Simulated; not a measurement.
# Ti2O: single-point calculation

Ti2O (slab, 18 atoms in the cell), computed with DFT PBE, scalar-relativistic, plane waves, PAW, no spin polarisation.

The structure derives from an entry of the Crystallography Open Database. It belongs to a series of runs on one base structure; here: repeats removed: -1. Figures and captions count atoms from 1; the log counts them from 0 in places.

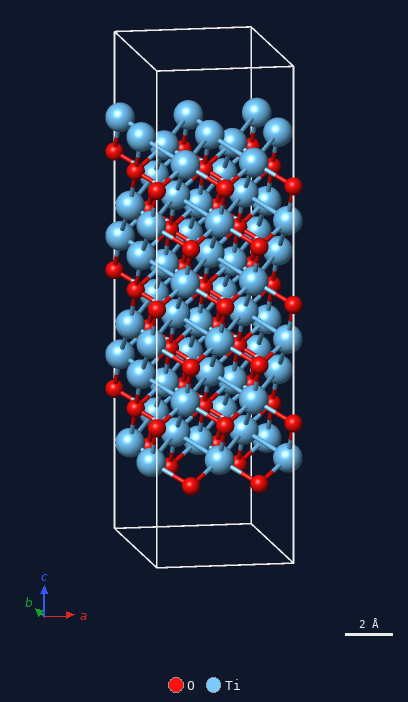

**Figure 1.** The structure as given in the input (ball-and-stick view of the 2 × 2 repeat of the cell, with the vacuum cut short, seen slightly off an axis). An atom can appear more than once, as a periodic image.

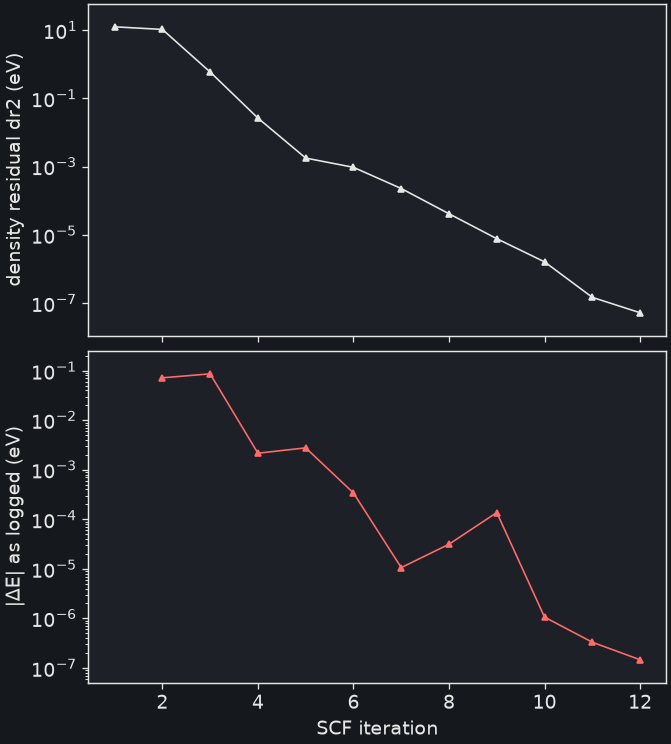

**Figure 2.** Convergence of the self-consistent field: density residual dr2 and size of the energy change against the SCF iteration. The residual falls at every step.

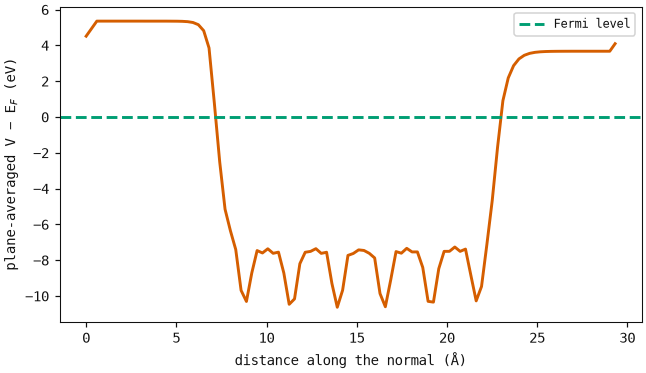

**Figure 3.** Plane average of the electrostatic potential energy of an electron across the cell, from the Fermi level. The vacuum level lies 3.68 eV above the Fermi level on the upper side and 5.36 eV on the lower.

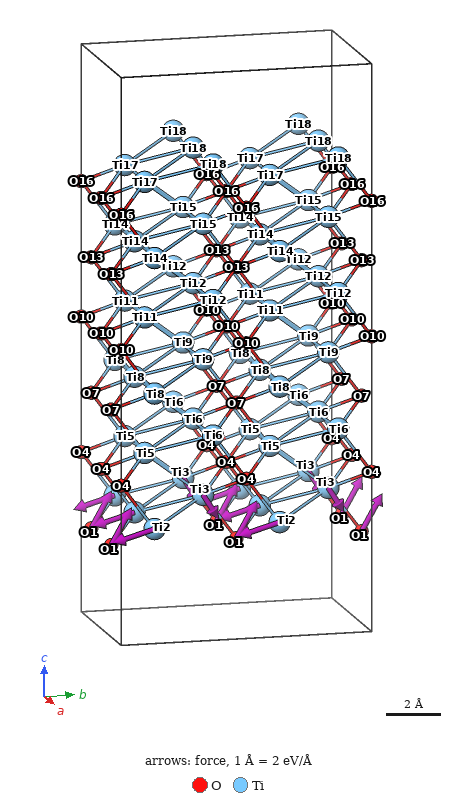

**Figure 4.** Forces on the atoms as pink arrows (ball-and-stick view of the 2 × 2 repeat of the cell, with the vacuum cut short, seen slightly off an axis; atoms are numbered from 1 in the order of the input); the smallest are left out. The largest act on Ti2 (3.32 eV/Å); O1 (3.23 eV/Å); Ti3 (2.26 eV/Å). The geometry is not a stationary point of this energy.

The input that produced these results follows, with the program's output.

Input file
```yaml
crystal:
  lattice:
    - [2.9789705292, 0.0, 0.0]
    - [0.0, 4.8053027758, 0.0]
    - [0.0, 0.0, 29.6192302139]
  atoms:
    - { symbol: O, position: [0.5, 0.0, 0.2532138731] }
    - { symbol: Ti, position: [0.0, 0.2661701767, 0.2822475351] }
    - { symbol: Ti, position: [0.5, 0.7338298233, 0.3112811971] }
    - { symbol: O, position: [0.0, 0.0, 0.340314859] }
    - { symbol: Ti, position: [0.5, 0.2661701767, 0.369348521] }
    - { symbol: Ti, position: [0.0, 0.7338298233, 0.398382183] }
    - { symbol: O, position: [0.5, 0.0, 0.427415845] }
    - { symbol: Ti, position: [0.0, 0.2661701767, 0.456449507] }
    - { symbol: Ti, position: [0.5, 0.7338298233, 0.485483169] }
    - { symbol: O, position: [0.0, 0.0, 0.514516831] }
    - { symbol: Ti, position: [0.5, 0.2661701767, 0.543550493] }
    - { symbol: Ti, position: [0.0, 0.7338298233, 0.572584155] }
    - { symbol: O, position: [0.5, 0.0, 0.601617817] }
    - { symbol: Ti, position: [0.0, 0.2661701767, 0.630651479] }
    - { symbol: Ti, position: [0.5, 0.7338298233, 0.659685141] }
    - { symbol: O, position: [0.0, 0.0, 0.6887188029] }
    - { symbol: Ti, position: [0.5, 0.2661701767, 0.7177524649] }
    - { symbol: Ti, position: [0.0, 0.7338298233, 0.7467861269] }
basis:
  ecutwfc: 420
kpoints:
  mp_grid: { grid: [12, 7, 1] }
hamiltonian:
  xc: pbe
scf:
  occupations: { method: gaussian, width: 0.1 }
output:
  forces: true
  stress: true
  eigenvalues: true
efield:
  axis: 3
  dipole_correction: true
  ramp_width: 0.04
```

Launch command:
```bash
dft run input.yaml --threads 2 --pin off --max-ram 5120MiB --backend cpu --events-out ev --progress --plain --runs-dir out
```

What the program printed
```
Engine: dft, x86_64-unknown-linux-gnu
Pseudopotentials: kind: paw
Pseudopotential: O, paw, valence charge 6, recommended cutoff 420 eV (normal), O.paw
Pseudopotential: Ti, paw, valence charge 12, recommended cutoff 420 eV (normal), Ti.paw
Functional definition: PBE
  parameter kappa = 0.804
  parameter beta = 0.06672455060314922
  exchange = pbe_x(kappa = kappa, mu = beta*pi^2/3)
  correlation = pbe_c(beta = beta)
Crystal: 18 atoms, lattice volume = 423.995 Å³
Basis set: ecut = 420 eV, 8195 PW (Γ), exchange–correlation on 40×72×400 points (8 copies of the dense FFT grid, shifted against one another)
Bands: 108, of which v1, the nominal top of the filled ones, is band 90 counted from 1 (89 counted from 0)
Symmetry: 2 space group operations
Space group: Pm (ITA 6), of the structure as read, at distance tolerance 7.5e-5 Å
k-points: 28 of 84 (time reversal used)
Non-local potential: O, projectors of the file, l = 0: 2, l = 1: 2, l = 2: 1
Non-local potential: Ti, projectors of the file, l = 0: 3, l = 1: 2, l = 2: 3, l = 3: 1
PAW form: soft (Blöchl's): semilocal exchange-correlation on the pseudo side does not see the compensation charge
PAW one-centre angular grid: O, 110 points (default); XC on 64 Gauss nodes
PAW one-centre angular grid: Ti, 590 points (default); XC on 64 Gauss nodes
Initial density: superposition of atomic densities (neutral atoms: chi_scale 0, normalization atom), corrected by the library's trained network
Initial wavefunctions: pseudopotential atomic-orbital guess
Functional: x = pbe(κ = 0.804, μ = 0.2195149727645171), c = pbe(β = 0.06672455060314922)
SCF iter   1: F=—  HF=-33413.686400 eV  |F-HF|=—  |Δ(HF+E_count)|=         —  Δρ=1.20e-2  dr2=1.24e1  ethr=1.77e-3  p=0.040 e·Å  D=1.72e-2 V/Å  ΔV_dip=-0.51 eV  dr2_dipole=1.23e1  V_vac-E_F(+/−)=4.30/4.81 eV  ⟨swp⟩=8.0  Hψ=13162  notcnv=0
efield: sawtooth ramp at fractional position 0.9800 (placed from the atoms, in the widest stretch of the axis that holds none; the zero of the levels goes with the place), width 0.0400; the density the first Hamiltonian is built on has a dipole p = 0.040 e·Å; the dipole correction subtracts the counter field D = 1.72e-2 V/Å, which shifts the + side's vacuum level by -0.51 eV against the − side's; the planar-averaged density in the ramp window peaks in size at 5.2e-5 e/Å³
preconditioner: auto → LDOS  [metal: Δε(μ)=0.008 eV  Ē_g=7.264 eV  σ=0.100 eV  W_gap=0.04  n_scr=82 (ndim 8)  ℏωp=16.5 eV  f_vac=0.426  D(μ)=10.31/eV (n_scr^D=48)  β→1.0]
SCF iter   2: F=—  HF=-33413.614636 eV  |F-HF|=—  |Δ(HF+E_count)|=   7.18e-2  Δρ=1.19e-2  dr2=1.04e1  ethr=1.77e-3  p=0.152 e·Å  D=6.50e-2 V/Å  ΔV_dip=-1.92 eV  dr2_dipole=9.80e0  V_vac-E_F(+/−)=3.52/5.45 eV  ⟨swp⟩=2.2  Hψ=4060  notcnv=0  defer=242
SCF iter   3: F=—  HF=-33413.528202 eV  |F-HF|=—  |Δ(HF+E_count)|=   8.64e-2  Δρ=2.58e-3  dr2=5.88e-1  ethr=1.77e-3  p=0.114 e·Å  D=4.84e-2 V/Å  ΔV_dip=-1.44 eV  dr2_dipole=5.38e-1  V_vac-E_F(+/−)=3.82/5.26 eV  ⟨swp⟩=2.1  Hψ=3074  notcnv=0  defer=242
SCF iter   4: F=—  HF=-33413.530358 eV  |F-HF|=—  |Δ(HF+E_count)|=   2.16e-3  Δρ=1.49e-3  dr2=2.63e-2  ethr=3.27e-4  p=0.127 e·Å  D=5.40e-2 V/Å  ΔV_dip=-1.60 eV  dr2_dipole=1.54e-2  V_vac-E_F(+/−)=3.74/5.34 eV  ⟨swp⟩=1.2  Hψ=2922  notcnv=0  defer=230
SCF iter   5: F=—  HF=-33413.527583 eV  |F-HF|=—  |Δ(HF+E_count)|=   2.77e-3  Δρ=4.23e-4  dr2=1.77e-3  ethr=1.46e-5  p=0.130 e·Å  D=5.54e-2 V/Å  ΔV_dip=-1.64 eV  dr2_dipole=1.84e-4  V_vac-E_F(+/−)=3.71/5.35 eV  ⟨swp⟩=2.0  Hψ=3940  notcnv=0  defer=226
SCF iter   6: F=—  HF=-33413.527923 eV  |F-HF|=—  |Δ(HF+E_count)|=   3.40e-4  Δρ=2.59e-4  dr2=9.48e-4  ethr=9.85e-7  p=0.132 e·Å  D=5.62e-2 V/Å  ΔV_dip=-1.67 eV  dr2_dipole=5.54e-4  V_vac-E_F(+/−)=3.69/5.36 eV  ⟨swp⟩=2.5  Hψ=4846  notcnv=0  defer=216
SCF iter   7: F=—  HF=-33413.527934 eV  |F-HF|=—  |Δ(HF+E_count)|=   1.06e-5  Δρ=1.24e-4  dr2=2.27e-4  ethr=5.26e-7  p=0.132 e·Å  D=5.64e-2 V/Å  ΔV_dip=-1.67 eV  dr2_dipole=1.09e-4  V_vac-E_F(+/−)=3.69/5.36 eV  ⟨swp⟩=2.0  Hψ=3698  notcnv=0  defer=213
SCF iter   8: F=—  HF=-33413.527965 eV  |F-HF|=—  |Δ(HF+E_count)|=   3.14e-5  Δρ=8.35e-5  dr2=4.13e-5  ethr=1.26e-7  p=0.132 e·Å  D=5.65e-2 V/Å  ΔV_dip=-1.67 eV  dr2_dipole=1.58e-6  V_vac-E_F(+/−)=3.68/5.36 eV  ⟨swp⟩=2.1  Hψ=3977  notcnv=0  defer=212
SCF iter   9: F=—  HF=-33413.528102 eV  |F-HF|=—  |Δ(HF+E_count)|=   1.37e-4  Δρ=2.80e-5  dr2=7.70e-6  ethr=2.29e-8  p=0.133 e·Å  D=5.65e-2 V/Å  ΔV_dip=-1.67 eV  dr2_dipole=5.51e-6  V_vac-E_F(+/−)=3.68/5.36 eV  ⟨swp⟩=2.6  Hψ=4348  notcnv=0  defer=211
SCF iter  10: F=—  HF=-33413.528103 eV  |F-HF|=—  |Δ(HF+E_count)|=   1.06e-6  Δρ=9.35e-6  dr2=1.61e-6  ethr=4.28e-9  p=0.133 e·Å  D=5.66e-2 V/Å  ΔV_dip=-1.68 eV  dr2_dipole=1.15e-6  V_vac-E_F(+/−)=3.68/5.36 eV  ⟨swp⟩=2.1  Hψ=3955  notcnv=0  defer=213
SCF iter  11: F=—  HF=-33413.528103 eV  |F-HF|=—  |Δ(HF+E_count)|=   3.30e-7  Δρ=4.25e-6  dr2=1.47e-7  ethr=8.94e-10  p=0.133 e·Å  D=5.66e-2 V/Å  ΔV_dip=-1.68 eV  dr2_dipole=1.96e-8  V_vac-E_F(+/−)=3.68/5.36 eV  ⟨swp⟩=1.9  Hψ=3167  notcnv=0  defer=213
SCF iter  12: F=-33413.528103 eV  HF=-33413.528103 eV  |F-HF|=1.16e-9  |Δ(HF+E_count)|=   1.46e-7  Δρ=2.63e-6  dr2=5.20e-8  ethr=5.56e-11  p=0.133 e·Å  D=5.66e-2 V/Å  ΔV_dip=-1.68 eV  dr2_dipole=1.99e-8  V_vac-E_F(+/−)=3.68/5.36 eV  ⟨swp⟩=18.6  Hψ=14138  notcnv=0
SCF 1 converged in 12 iterations: F = -33413.528103 eV  dr2 = 5.20e-8
  greatest PAW one-centre occupation: 0.999 electrons in one spin orbital (limit 2), on the Ti atom at site 2 (counted from 0), in its partial waves of l = 0
SCF converged after 12 iterations
Free energy (F): -33413.528103 eV
Harris-Foulkes:  -33413.528103 eV  (|F-HF|=1.16e-9)
Internal energy: -33413.461233 eV  (E = F + TS)
E sigma→0 (E₀):  -33413.494668 eV
Entropy (-TS):   -0.066870 eV (-3.715 meV/atom)
Fermi energy:    5.727528 eV
Dipole field:    D = 0.056758 V/Å  (p = 0.132993 e·Å, saw-weighted, corrected)
Work function:   Φ+ = 3.6761 eV   Φ− = 5.3572 eV
Levels:          The Fermi level and band energies are counted from a zero that moves with the ramp; work functions are not
--- Per-component energies (eV) ---
  E_band       = -3266.760523
  E_kinetic    = 4319.566834
  E_local      = -241483.678953  (includes V_loc(G=0)·N_el)
  E_nonlocal   = 379.836620
  E_hartree    = 118905.109468
  E_xc         = -1615.247989
  E_vxc        = -2032.723972  (∫ρ·V_xc dr)
  E_paw        = -13515.962552  (= ΣΔE_a)
  E_vpaw       = -2258.225711  (= ΣTr[D̂ρ^β])
  E_aug_tail   = 0.015876  (compensation charges beyond the density's cutoff)
  E_efield     = 0.003774  (sawtooth field / dipole correction)
  E_vefield    = -1.749595  (∫n·V_field dr)
  E_ewald      = 99596.895689
  E_smearing   = -0.066870  (= −TS)
  E_closure    = 0.000000  (closes the sum)
  Σ components = -33413.528103   (vs F -33413.528103, Δ=0.00e0)
--- Forces (eV/Å), atoms counted from 1 ---
  atom   1  O      0.00000000     1.59569769     2.81173684
  atom   2  Ti    -0.00000000    -3.19055443    -0.91296119
  atom   3  Ti    -0.00000000     1.20500363    -1.90887998
  atom   4  O     -0.00000000     0.29278252    -0.30437790
  atom   5  Ti     0.00000000    -0.00686615     0.18371830
  atom   6  Ti     0.00000000     0.11185702     0.17930912
  atom   7  O     -0.00000000    -0.01043889    -0.07218994
  atom   8  Ti     0.00000000     0.00677559     0.03462597
  atom   9  Ti    -0.00000000    -0.01578234    -0.03525181
  atom  10  O      0.00000000    -0.00836012     0.02679143
  atom  11  Ti     0.00000000     0.06686354    -0.00413681
  atom  12  Ti     0.00000000    -0.04957950     0.05723198
  atom  13  O      0.00000000    -0.00694514     0.08391869
  atom  14  Ti    -0.00000000    -0.07844278    -0.14877184
  atom  15  Ti     0.00000000     0.04181396     0.22816570
  atom  16  O      0.00000000    -0.08746091     0.35048333
  atom  17  Ti     0.00000000    -0.06361257    -0.09595054
  atom  18  Ti    -0.00000000     0.19724070    -0.47358366
  max |Σ_I F_I| component: 1.22e-4 eV/Å
--- Stress (GPa, compression-positive) ---
       -1.815389       0.000000      -0.000000
        0.000000      -2.496619       0.338694
       -0.000000       0.338694      -1.857284
  P = ⅓ Tr σ = -2.0564 GPa (-20.564 kbar)
--- Band table (eV; the first three rows and the last of 28) ---
  k-point 0: bands = ["-51.6610", "-51.5087", "-51.4870", "-51.4586", "-51.4288", "-51.4082", "-51.4046", "-51.3933", "-51.3837", "-51.3771", "-51.3696", "-51.2629", "-28.2040", "-28.1212", "-28.0620", "-28.0210", "-27.9934", "-27.9524", "-27.8962", "-27.8910", "-27.8653", "-27.8222", "-27.7669", "-27.7427", "-27.7358", "-27.7250", "-27.6684", "-27.6367", "-27.6345", "-27.6231", "-27.5962", "-27.5751", "-27.5558", "-27.5540", "-27.5301", "-27.5299", "-27.5135", "-27.5116", "-27.4956", "-27.4844", "-27.4787", "-27.4646", "-27.4603", "-27.4576", "-27.4394", "-27.4368", "-27.3404", "-27.3248", "-15.3234", "-15.2183", "-15.0924", "-14.9874", "-14.9273", "-11.9488", "-2.3729", "-2.0547", "-1.8104", "-1.6237", "-1.5880", "-1.4002", "-1.2435", "-1.1722", "-1.0478", "-0.6779", "-0.5722", "-0.5414", "-0.4460", "-0.3428", "-0.2822", "1.6378", "1.8237", "2.0233", "2.5090", "2.9675", "2.9857", "3.2398", "3.3138", "3.5748", "4.2634", "4.3550", "4.4837", "4.7763", "4.9197", "5.1197", "5.1433", "5.1991", "5.4962", "5.6698", "5.8618", "6.0293", "6.2148", "6.3118", "6.3390", "6.4283", "6.4498", "6.4997", "6.6343", "6.6672", "6.6874", "6.7442", "6.7599", "6.7847", "6.8838", "6.9210", "6.9401", "6.9569", "7.0321", "7.0680"]
  k-point 1: bands = ["-51.6599", "-51.5039", "-51.4829", "-51.4556", "-51.4270", "-51.4092", "-51.4055", "-51.3967", "-51.3868", "-51.3797", "-51.3719", "-51.2646", "-28.2013", "-28.0921", "-28.0443", "-28.0368", "-27.9996", "-27.9597", "-27.9112", "-27.8890", "-27.8322", "-27.8170", "-27.7628", "-27.7394", "-27.7255", "-27.7138", "-27.6616", "-27.6446", "-27.6309", "-27.6218", "-27.5918", "-27.5668", "-27.5533", "-27.5532", "-27.5400", "-27.5322", "-27.5202", "-27.5180", "-27.5012", "-27.4910", "-27.4827", "-27.4784", "-27.4641", "-27.4591", "-27.4583", "-27.4384", "-27.3444", "-27.3404", "-15.3148", "-15.2131", "-15.0906", "-14.9880", "-14.9282", "-11.9466", "-2.3689", "-2.0396", "-1.8924", "-1.6970", "-1.5536", "-1.4441", "-1.2604", "-1.1825", "-1.0145", "-0.6679", "-0.5668", "-0.5321", "-0.4468", "-0.3489", "-0.2889", "1.5868", "1.9128", "2.1985", "2.6346", "2.9705", "3.0636", "3.3434", "3.4072", "3.6446", "4.2754", "4.3753", "4.4928", "4.7727", "4.9106", "5.0406", "5.1253", "5.2540", "5.5349", "5.5833", "5.8723", "5.9841", "6.2488", "6.2707", "6.3090", "6.3556", "6.3861", "6.4240", "6.5483", "6.5512", "6.5869", "6.6170", "6.7849", "6.8305", "6.8338", "6.8871", "6.9912", "7.0884", "7.0944", "7.1273"]
  k-point 2: bands = ["-51.6576", "-51.4911", "-51.4720", "-51.4474", "-51.4233", "-51.4169", "-51.4073", "-51.4043", "-51.3935", "-51.3848", "-51.3776", "-51.2687", "-28.1974", "-28.0622", "-28.0171", "-28.0075", "-27.9836", "-27.9584", "-27.9493", "-27.8899", "-27.8419", "-27.7746", "-27.7343", "-27.7315", "-27.7080", "-27.6739", "-27.6544", "-27.6427", "-27.6228", "-27.6151", "-27.5802", "-27.5765", "-27.5587", "-27.5542", "-27.5506", "-27.5434", "-27.5397", "-27.5331", "-27.5315", "-27.5162", "-27.5061", "-27.4944", "-27.4791", "-27.4711", "-27.4531", "-27.4505", "-27.3734", "-27.3544", "-15.2955", "-15.2013", "-15.0867", "-14.9892", "-14.9302", "-11.9417", "-2.3560", "-2.0583", "-2.0048", "-1.8220", "-1.5394", "-1.4936", "-1.2994", "-1.2036", "-0.9607", "-0.6438", "-0.5538", "-0.5203", "-0.4482", "-0.3642", "-0.3047", "1.4964", "2.0026", "2.6823", "2.9774", "3.0229", "3.2769", "3.5741", "3.6995", "3.8605", "4.2373", "4.4328", "4.5146", "4.7096", "4.8845", "4.9259", "5.1135", "5.2749", "5.4690", "5.6066", "5.6628", "5.8122", "5.9385", "6.0080", "6.0751", "6.1631", "6.2904", "6.3970", "6.5044", "6.5254", "6.6292", "6.7117", "6.7584", "6.8552", "6.9041", "6.9491", "7.0141", "7.1188", "7.1738", "7.2778"]
  k-point 27: bands = ["-51.6222", "-51.4099", "-51.4006", "-51.3992", "-51.3964", "-51.3946", "-51.3896", "-51.3840", "-51.3790", "-51.3773", "-51.3615", "-51.2434", "-28.1728", "-28.0953", "-28.0637", "-28.0629", "-28.0277", "-28.0198", "-28.0072", "-28.0065", "-27.9705", "-27.9638", "-27.9312", "-27.8742", "-27.8526", "-27.8216", "-27.7345", "-27.7189", "-27.6888", "-27.6759", "-27.6754", "-27.6555", "-27.6431", "-27.6240", "-27.6224", "-27.6113", "-27.6065", "-27.5726", "-27.5717", "-27.5659", "-27.5615", "-27.5548", "-27.5483", "-27.5357", "-27.5128", "-27.4783", "-27.4449", "-27.3755", "-14.9404", "-14.9404", "-14.9350", "-14.9090", "-14.8112", "-11.7069", "-2.3881", "-2.3829", "-2.1798", "-2.1395", "-1.9790", "-1.2093", "-1.1830", "-1.1783", "-1.1690", "-1.1673", "-1.0875", "-1.0627", "-0.9582", "-0.7746", "-0.7297", "1.5312", "2.1034", "2.4000", "4.1134", "4.1180", "4.2100", "4.2211", "4.3370", "4.3479", "4.4731", "4.4826", "4.5610", "4.5790", "4.7237", "4.9688", "4.9961", "5.0767", "5.1239", "5.2176", "5.3899", "5.5420", "5.6088", "5.8396", "5.8495", "5.9802", "6.0284", "6.2416", "6.3422", "6.7049", "6.8517", "6.8830", "6.9230", "7.1218", "7.1997", "7.3261", "7.3940", "7.5237", "7.7022", "7.8425"]
```

Results in brief

| quantity | value |
| --- | --- |
| outcome | converged |
| electrons treated | 180 |
| free energy | −33413.5281 eV |
| work function, top face | 3.68 eV |
| work function, bottom face | 5.36 eV |
| Fermi energy | 5.728 eV |
| gap on the k-point mesh | none (metallic) |
| work function (upper face) | 3.68 eV |
| largest force (length of the vector) | 3.319 eV/Å |
| hardware | 2 threads of Intel Xeon @ 2.90GHz (Ice Lake), 32 GiB of memory available, shared host |
| wall time | 59 s (CPU time 1.9 min) |
| peak memory | 1.4 GiB |
